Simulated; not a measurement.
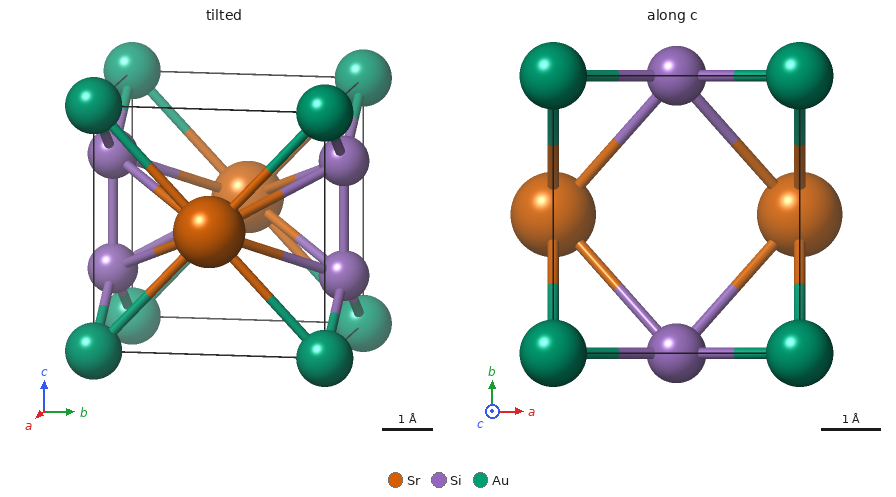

Figure: ball-and-stick view slightly off an axis and along the c axis. Thin lines show the conventional unit cell, with boundary atoms drawn in all their periodic places. Cell: a = 4.19 Å, b = 4.72 Å, c = 5.00 Å, α = 90.00°, β = 90.00°, γ = 90.00°.

The cell started as a structure type filled with these elements by a generator (whether the compound takes this form wasn't checked). Earlier steps of the study may have refined or changed the cell and positions. A calculation with the program used it as input.

Question: What structure is drawn here?

Answer: Its composition is SrSi$_{2}$Au. Space group: Pmmm (No. 47). Lattice: primitive orthorhombic. It has 4 atoms to the cell (1 Sr, 2 Si, 1 Au). Around each Sr lie eight Si and four Au (about 3.4 Å to Si, 3.4 Å to Au). The coordination shell of Si holds four Sr, two Au and one Si (about 3.4 Å to Sr, 2.5 Å to Au, 2.3 Å to Si). Au is coordinated by four Sr and four Si in a distorted cubic arrangement (about 3.4 Å to Sr, 2.5 Å to Si). With all bonds counted the structure is a three-dimensional framework. Leaving out the bonds to Sr, what remains is Si2Au layers parallel to (010).

Results below were computed with DFT PBE, scalar-relativistic, plane waves, PAW; the settings were wavefunction cutoff 420 eV, a 12×10×10 grid in reciprocal space, Gaussian smearing of 0.1 eV, no spin polarisation.

Question: Is the electronic structure metallic or gapped?

Answer: A metal: bands cross the Fermi level.

Question: What net charge does each kind of atom have (Bader)?

Answer: Sr +1.39 e; Si -0.10 e; Au -1.18 e.

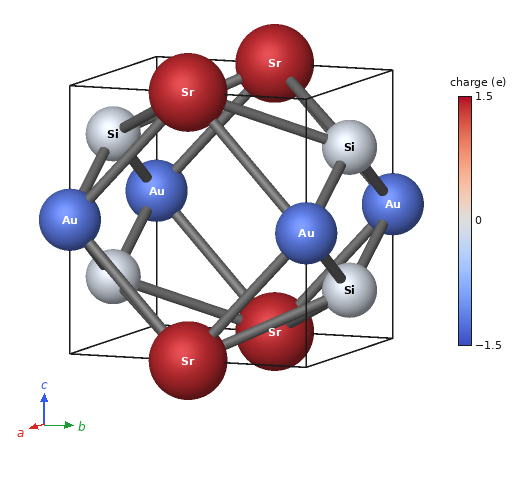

The atoms coloured by those charges. The run's cell of 4 atoms is drawn, so axes and origin can differ from the first picture.

Question: Is the structure relaxed at this level of theory?

Answer: Yes. All forces vanish to within 0.01 eV/Å. The pressure is 0.0 GPa, close to zero.

Run time: the PBE single point behind this (4 atoms in its input) took 2 min of wall time on one thread of Arm Neoverse V1, with a peak memory of 0.94 GiB. The command was `dft run input.yaml --threads 1 --pin off --max-ram 2560MiB --backend cpu --events-out ev --progress --plain --runs-dir out`. The host was shared, and the program was a development build.
